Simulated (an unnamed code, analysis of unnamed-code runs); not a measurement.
# H_i (6-fold void) (+1) in a 64-atom cell of AlH3 (R-3c), part 2 of 2

How does the lattice of AlH3 (R-3c) respond to H_i (6-fold void) at charge +1, and which states lie at the filling edge? The model is a cell of 64 host atoms with 1 H put in.

unnamed code; plane-wave PAW DFT, r2SCAN; relaxation and single points of a defect supercell at fixed charge in a uniform background.

So far: The structure; Relaxation, r2SCAN.

## (2) Relaxation, r2SCAN (continued)

Level of this step: plane-wave PAW DFT, r2SCAN; relaxation of all atoms of a defect supercell at fixed charge in a uniform background (unnamed code).

The steps of the relaxation:

| step | energy less that of the first step (eV) | largest force component (eV/Å) |
| --- | --- | --- |
| 1 | 0.0000 | 1.0324 |
| 2 | -0.9843 | 0.4726 |
| 3 | -1.3175 | 0.9220 |
| 4 | -1.6362 | 1.0940 |
| 5 | -2.1771 | 1.1706 |
| 6 | -2.4356 | 2.3578 |
| 7 | -2.8446 | 0.5782 |
| 8 | -3.0426 | 0.7356 |
| 9 | -3.1099 | 0.7047 |
| 10 | -3.2026 | 0.1952 |
| 11 | -3.2165 | 0.1880 |
| 12 | -3.2333 | 0.0634 |
| 13 | -3.2345 | 0.0301 |
| 14 | -3.2346 | 0.0225 |
| 15 | -3.2347 | 0.0089 |
| 16 | -3.2347 | 0.0089 |

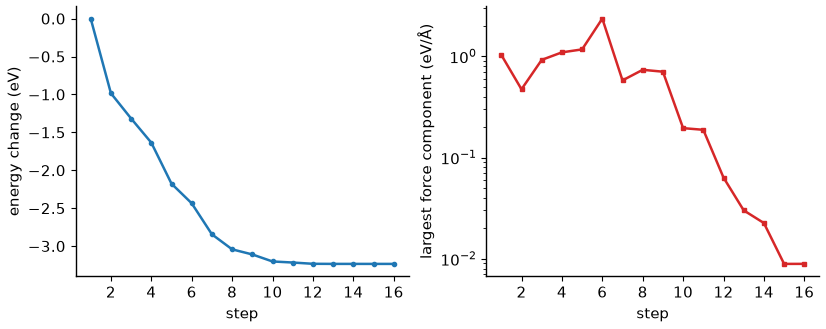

Energy and largest force along the relaxation.

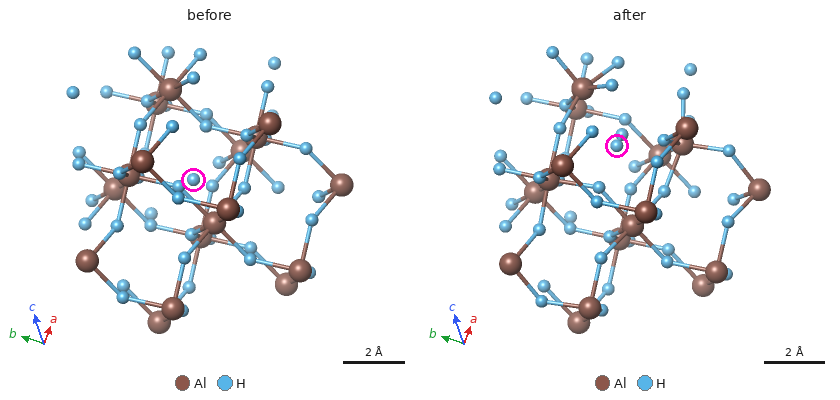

Before and after: the atoms that start within 5 Å of the centre. H65, which moves most, is ringed if it is among them. Bonds to atoms that aren't drawn are left out.

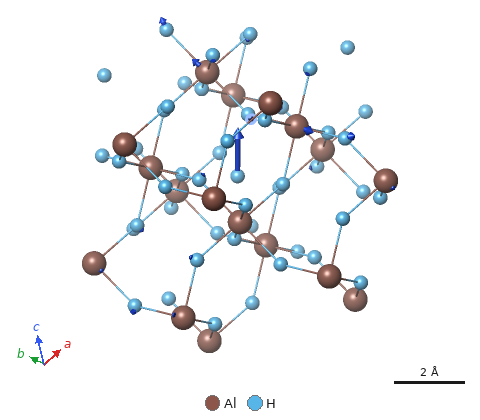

Displacements in the relaxation from the typed sites near the centre, scaled, the mean shift taken out; the longest in the cell stands for 1.32 Å. Bonds to atoms that aren't drawn are left out.

The atoms that moved most (Å, from the sites as typed, ahead of the random displacement, the mean shift of all atoms taken out):

| atom | dx | dy | dz | length |
| --- | --- | --- | --- | --- |
| H65 | 0.415 | -1.158 | 0.484 | 1.322 |
| H22 | -0.030 | 0.493 | 0.302 | 0.579 |
| Al17 | 0.253 | 0.057 | -0.196 | 0.325 |
| Al10 | -0.176 | -0.190 | 0.171 | 0.310 |
| H20 | 0.211 | -0.096 | -0.120 | 0.262 |
| H44 | -0.022 | -0.231 | 0.095 | 0.251 |
| H46 | -0.077 | 0.133 | -0.012 | 0.154 |
| H5 | 0.072 | 0.043 | -0.068 | 0.108 |

The largest force component ends at 0.0089 eV/Å, within the tolerance of 0.01 eV/Å. The energy fell by 3.23 eV, counted from the randomly displaced start.

Neighbours of H65 at the end:

| atom | distance (Å) |
| --- | --- |
| H22 | 0.767 |
| H36 | 1.976 |
| H19 | 2.222 |
| Al17 | 2.224 |
| H39 | 2.236 |
| Al10 | 2.250 |
| H37 | 2.380 |
| H24 | 2.428 |

Among the atoms that came to bonding distance: H22–H65 0.77 Å (from 1.84).

## (3) Single point

Defect states can disperse in a cell of this size, so the energy is taken again at a 2×2×2 shifted mesh, on the relaxed structure. This run also reports how far each state near the gap is spread.

The sampling is now a 2×2×2 shifted mesh.

qp1.point/input.yaml

```yaml
crystal:
  checkpoint: "../qp1.relax_smeared.run"
  host: checkpoint
total_charge: 1
basis:
  ecutwfc: 500
  xc_grid: 2
hamiltonian:
  xc: r2scan
kpoints:
  mp_grid: { grid: [2, 2, 2], shift: [0.5, 0.5, 0.5] }
scf:
  occupations: { method: fermi_dirac, width: 0.01 }
  max_iter: 60
output:
  forces: true
  eigenvalues: true
  charged_corrections:
    epsilon: [4.62, 4.62, 4.82]
    static_epsilon: [11.29, 11.29, 13.67]
    defect_position: [0.090567, 0.090567, 0.090567]
  eigenstates: { localisation: true }
  populations: true
  band_densities: [{ bands: [v1, v1] }, { bands: [c1, c1] }]
  write_density: true
  write_potential: true
  volumetric_format: npy
checkpoint:
  read: "../qp1.relax_smeared.run"
  write: "../qp1.point.run"
  compress: false
  write_wavefunctions: false
  write_every: 100000
```

The run is started by

```bash
> dft run input.yaml --threads 4 --pin off --max-ram 7536MiB --backend cpu --events-out ev --progress --plain --runs-dir out
```

Numbers of over 12 decimals in the logs are rounded to 6 here.

Log:

```text
[...]
crystal.checkpoint: the structure is that of <dir>, a `relax` run, at its step 16: its result, under r2scan at a charge of 1 e; 65 atoms read, 0 with a starting moment; crystal.structure_sha256 for this input is
[...]
Crystal: 65 atoms, lattice volume = 533.723 Å³
Basis set: ecut = 500 eV, 13541 PW (Γ), exchange–correlation on 144×144×144 points (8 copies of the dense FFT grid, shifted against one another)
Bands: 113, of which v1, the nominal top of the filled ones, is band 48 counted from 1 (47 counted from 0)
Symmetry: 1 space group operations
[...]
k-points: 4 of 8 (time reversal used)
[...]
SCF iter   5: F=-9434.562739 eV  HF=-9434.562739 eV  |F-HF|=1.62e-8  |Δ(HF+E_count)|=   3.68e-7  Δρ=1.87e-6  dr2=1.43e-8  dr2_τ=6.06e-10  ethr=1.04e-10  ⟨swp⟩=13.2  Hψ=2836  notcnv=0
SCF 1 converged in 5 iterations: F = -9434.562739 eV  dr2 = 1.43e-8
[...]
SCF converged after 5 iterations
Free energy (F): -9434.562739 eV
[...]
Internal energy: -9434.562739 eV  (E = F + TS)
E sigma→0 (E₀):  -9434.562739 eV
Fermi energy:    2.761172 eV
[...]
--- Forces (eV/Å), atoms counted from 1 ---
  atom   1  Al     0.00253642    -0.00235510     0.00361740
  atom   2  Al     0.00105584    -0.00344255    -0.00335786
  [... 6 atoms left out ...]
  atom   9  Al    -0.00045498    -0.00479138    -0.00090873
  [... 5 atoms left out ...]
  atom  15  H      0.03785832     0.06115315    -0.00253288
  atom  16  H      0.07530691     0.00817814     0.00666007
  [... 2 atoms left out ...]
  atom  19  H     -0.03611790    -0.05589230     0.00989992
  [... 2 atoms left out ...]
  atom  22  H     -0.01260189    -0.07532347    -0.08603681
  [... 10 atoms left out ...]
  atom  33  Al     0.00181576    -0.00483809     0.00012266
  [... 2 atoms left out ...]
  atom  36  H     -0.03742205     0.06903933    -0.01906986
  atom  37  H     -0.07198962    -0.00206140     0.00246179
  [... 27 atoms left out ...]
  atom  65  H      0.07092956    -0.02668358     0.08537211
  max |Σ_I F_I| component: 7.42e-4 eV/Å
[...]
F Makov-Payne    = n/a  (the rows are of the electrons' constant alone; dft place-levels tells what screens the charge)
[...]
--- Band table (eV) ---
[...]
[... further k-points left out ...]
--- Löwdin populations: 65 sites ---
  site symbol       q [e]
     0     Al      2.1738
     1     Al      2.1738
  [... 6 atoms left out ...]
     8     Al      2.1659
  [... 5 atoms left out ...]
    14      H      1.2535
    15      H      1.2476
  [... 2 atoms left out ...]
    18      H      1.2495
  [... 2 atoms left out ...]
    21      H      0.9307
  [... 10 atoms left out ...]
    32     Al      2.1771
  [... 2 atoms left out ...]
    35      H      1.2508
    36      H      1.2534
  [... 27 atoms left out ...]
    64      H      0.9308
  spilling = 0.009299 (of n_electrons = 96.000000)
--- Band densities, each state counted as filled ---
  window                                       electrons  max residual (eV)  cut levels
  bands: [v1, v1]                               2.000000             2.5e-9           0
  bands: [c1, c1]                               2.000000             2.8e-4           0
```

It took 41 s on 4 threads of Arm Neoverse N1, shared host; peak memory 1.9 GiB; 2.6 min of CPU time.

Under r2SCAN at a 2×2×2 shifted mesh the largest force component on this structure is 0.09 eV/Å.

From eigenstates.tsv, first k-point; energies on the run's zero. The participation number counts the atoms that a state is spread over, of 65; bands count from 0.

| spin | band | energy (eV) | occupation | participation | largest share on | share |
| --- | --- | --- | --- | --- | --- | --- |
| both | 42 | 0.297 | 2.00 | 38.6 | H4 | 0.06 |
| both | 43 | 0.342 | 2.00 | 46.3 | H31 | 0.04 |
| both | 44 | 0.718 | 2.00 | 32.1 | H23 | 0.05 |
| both | 45 | 0.829 | 2.00 | 31.8 | H60 | 0.05 |
| both | 46 | 0.840 | 2.00 | 23.6 | H12 | 0.09 |
| both | 47 | 0.906 | 2.00 | 38.2 | H3 | 0.04 |
| both | 48 | 4.537 | 0.00 | 49.6 | Al10 | 0.03 |
| both | 49 | 5.261 | 0.00 | 60.5 | Al57 | 0.03 |
| both | 50 | 5.487 | 0.00 | 59.6 | Al33 | 0.03 |
| both | 51 | 5.505 | 0.00 | 60.2 | Al10 | 0.03 |
| both | 52 | 5.969 | 0.00 | 57.9 | Al25 | 0.03 |

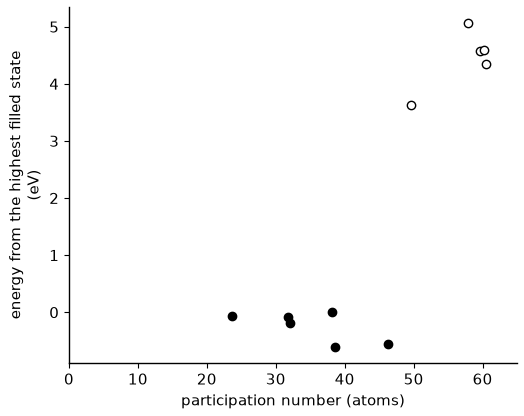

States next to the filling edge at the first k-point: energy against spread. Filled marks are occupied, open marks empty.

Under r2SCAN at the first k-point of a 2×2×2 shifted mesh, the highest filled state is spread over 38 of 65 atoms, and the lowest empty one, 3.63 eV above it, is spread over 50 of 65 atoms.

Valence electrons by atom (Löwdin), nearest atoms first, with the excess over far atoms of the same element, which can also hold differences between inequivalent host sites (the log counts sites from 0):

| atom | distance from the centre (Å) | electrons | excess |
| --- | --- | --- | --- |
| H65 | 1.32 | 0.931 | -0.314 |
| H22 | 1.66 | 0.931 | -0.314 |
| H36 | 1.76 | 1.251 | 0.006 |
| H15 | 1.82 | 1.253 | 0.009 |
| H16 | 1.82 | 1.248 | 0.003 |
| H37 | 1.83 | 1.253 | 0.009 |
| H19 | 1.88 | 1.250 | 0.005 |
| Al2 | 2.15 | 2.174 | 0.004 |

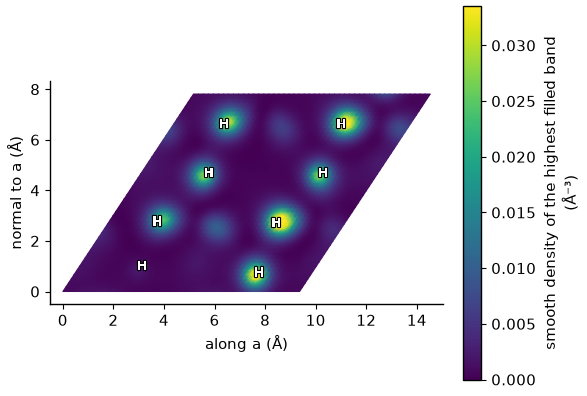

Smooth density of the highest filled band in the ac plane at fractional y = 0.091, through the centre, with atoms of H within 0.45 Å of it.

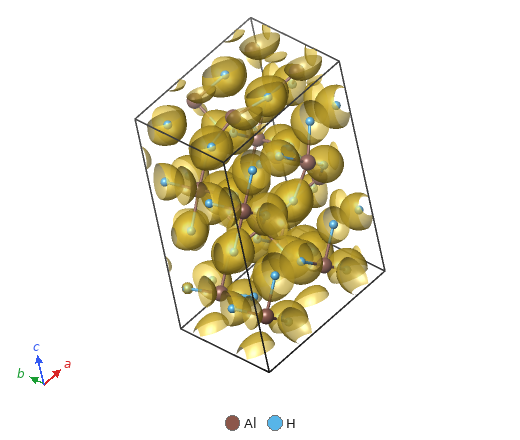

Surface of smooth density of the highest filled band = 0.0043 Å⁻³, which holds about 70 % of the integral of its size. Bonds to atoms that aren't drawn are left out.

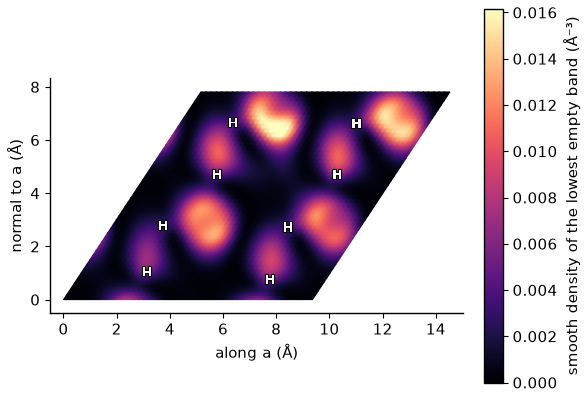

Smooth density of the lowest empty band in the ac plane at fractional y = 0.091, through the centre, with atoms of H within 0.45 Å of it.

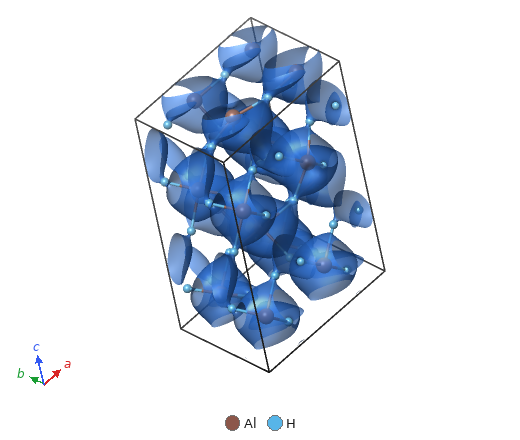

Surface of smooth density of the lowest empty band = 0.0052 Å⁻³, which holds about 70 % of the integral of its size. Bonds to atoms that aren't drawn are left out.

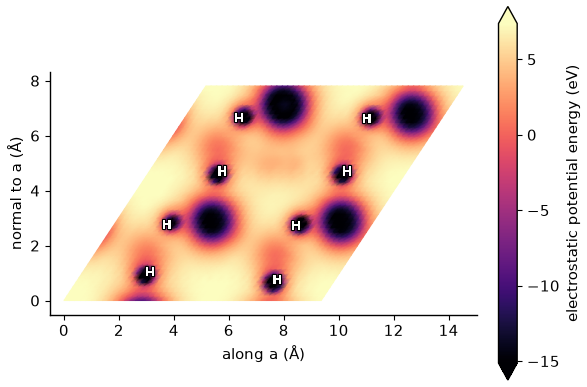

Electrostatic potential energy in the ac plane at fractional y = 0.091, through the centre, with atoms of H within 0.45 Å of it. With pseudopotentials it is smooth inside the atoms' cores, unlike the true potential.

## (4) A faulty input

The same state is set up once more, with less care.

qp1.try0/input.yaml

```yaml
crystal:
  lattice:
    - [4.43282735, 2.5592941, 7.84086127]
    - [-4.43282735, 2.5592941, 7.84086127]
    - [0.0, -5.11858809, 7.8408613]
  atoms:
    - { symbol: Al, position: [0.25011583, 0.25163818, 0.24787859] }
    - { symbol: Al, position: [-0.00051146, 0.00112347, -0.00264735] }
[... 6 atom lines left out ...]
    - { symbol: Al, position: [0.25020628, 0.25147093, 0.74703604] }
[... 5 atom lines left out ...]
    - { symbol: H, position: [0.30903981, 0.12406563, 0.939278] }
    - { symbol: H, position: [0.05891798, 0.19118488, 0.87472544] }
    - { symbol: Al, position: [0.27424026, 0.71671126, 0.23445509] }
[... 1 atom line left out ...]
    - { symbol: H, position: [0.19631251, 0.86740337, 0.05695272] }
[... 1 atom line left out ...]
    - { symbol: H, position: [0.43889718, 0.80796844, 0.12279299] }
    - { symbol: H, position: [0.1669127, 0.98678288, 0.26018631] }
[... 10 atom lines left out ...]
    - { symbol: Al, position: [0.74846912, 0.25391627, 0.24574017] }
[... 2 atom lines left out ...]
    - { symbol: H, position: [0.88313583, 0.05568665, 0.19312255] }
    - { symbol: H, position: [0.94058552, 0.30970242, 0.12493497] }
[... 27 atom lines left out ...]
    - { symbol: H, position: [0.08283038, -0.01121189, 0.26221836] }
  host:
    repeats: [2, 2, 2]
    atoms:
      - { symbol: Al, position: [0.5, 0.5, 0.5] }
      - { symbol: Al, position: [0.0, 0.0, 0.0] }
      # ... 6 more atoms of the perfect host
total_charge: 1
basis:
  ecutwfc: 500
  xc_grid: 2
hamiltonian:
  xc: pbe96
kpoints:
  mp_grid: { grid: [1, 1, 1] }
scf:
  occupations: { method: fermi_dirac, width: 0.01 }
  max_iter: 100
output:
  forces: true
  eigenvalues: true
  charged_corrections:
    epsilon: [4.62, 4.62, 4.82]
    static_epsilon: [11.29, 11.29, 13.67]
    defect_position: [0.090567, 0.090567, 0.090567]
```

Log:

```text
Error: YAML parse error: error: line 88 column 7: hamiltonian.xc: unknown variant `pbe96`, expected one of `lda`, `lda-pw`, `pw92`, `pbe`, `pbesol`, `rpbe`, `revpbe`, `blyp`, `pbe0`, `revpbe0`, `b3lyp`, `b3lyp5`, `hse06`, `wpbeh`, `hiss`, `lc_wpbe`, [...]
  --> <input>:88:7
   |
86 |   xc_grid: 2
87 | hamiltonian:
88 |   xc: pbe96
   |       ^ hamiltonian.xc: unknown variant `pbe96`, expected one of `lda`, `lda-pw`, `pw92`, `pbe`, `pbesol`, `rpbe`, `revpbe`, `blyp`, `pbe0`, `revpbe0`, `b3lyp`, `b3lyp5`, `hse06`, `wpbeh`, `hiss`, `lc_wpbe`, `cam_b3lyp`, `hf`, `r2scan`, `r2scanh`, [...]
89 | kpoints:
90 |   mp_grid: { grid: [1, 1, 1] }
   |
```

Wall time 0.03 s (4 threads); peak memory 0.023 GiB.

The program refused the input before any cycle.

The program's message: “Error: YAML parse error: error: line 88 column 7: hamiltonian.xc: unknown variant `pbe96`, expected one of `lda`, `lda-pw`, `pw92`, `pbe`, `pbesol`, `rpbe`, `revpbe`, `blyp`, `pbe0`, `revpbe0`, `b3lyp …”

The fault put into the input: an unknown functional.

What was changed: hamiltonian.xc = "pbe96" (was "r2scan").

From the caveats of place-levels on the r2SCAN run of this state at a 2×2×2 shifted mesh, each cut to its opening words:

- charge +1: it parts from the run at its places by a charge that spreads by about 2.7 Å along one vector (1.3 Å or more is wide), by its potential at epsilon [4.62, 4.62, [...]

## (5) Outcome

| Property | Result |
| --- | --- |
| charge | +1 |
| total moment | none, the run has no spin polarisation |
| energy gained in the first finished relaxation of this state as set up | 3.23 eV, from the start as set up |
| largest displacement from the places given at the start | 1.32 Å |
| neighbours of H65 | H 0.77, H 1.98, H 2.22, Al 2.22, H 2.24, Al 2.25 Å |
| highest filled state at the first k-point | spread over 38 of 65 atoms |
| lowest empty state at the first k-point | 3.63 eV above it, spread over 50 of 65 atoms |

What this shows: At charge +1 the cell relaxes by 3.23 eV from its start (a figure that depends in part on that start) in its first finished relaxation; after the last one (r2SCAN) atoms stand up to 1.32 Å from the places given at the start; at the first k-point the highest filled state is spread over 38 of 65 atoms and the lowest empty one lies 3.63 eV above it. place-levels (r2SCAN) holds charge +1 at 0 μB, and puts (+1/0) at 3.07 eV (with band filling) above the valence top, with a gap of 3.04 eV. The energy fell by 3.235 eV from the randomly displaced start; against the sites as typed, H65 ends farthest off, by 1.32 Å, once the mean shift is taken out. H65 ends 1.32 Å from where it was put, so the defect's name tells the start alone. Against a neutral run at the same places, place-levels reads the difference in charge as wide (2.70 Å where it is widest against the cell, wide from 1.26 Å); the carrier so read can be that of either run. What this leaves open: the images are only 8.9 Å apart; r2SCAN makes the gap too small and tends to spread out bound carriers.

[Logs are printed without paths, hosts, clocks, repeated set-up lines and the standing remarks that a program may print on its own settings, such as how far it seeks lower states.]

[Hosts, paths, dates, database ids (printed as entryN), source tags and the programs' standing remarks are cut or masked in the printed files.]

[A defect's name tells the site on which it was built; relaxed atoms can leave that site.]

[For some hosts the program warned that the k-mesh of the response run may be too coarse for force constants and the static dielectric constant; such warnings are not shown here.]
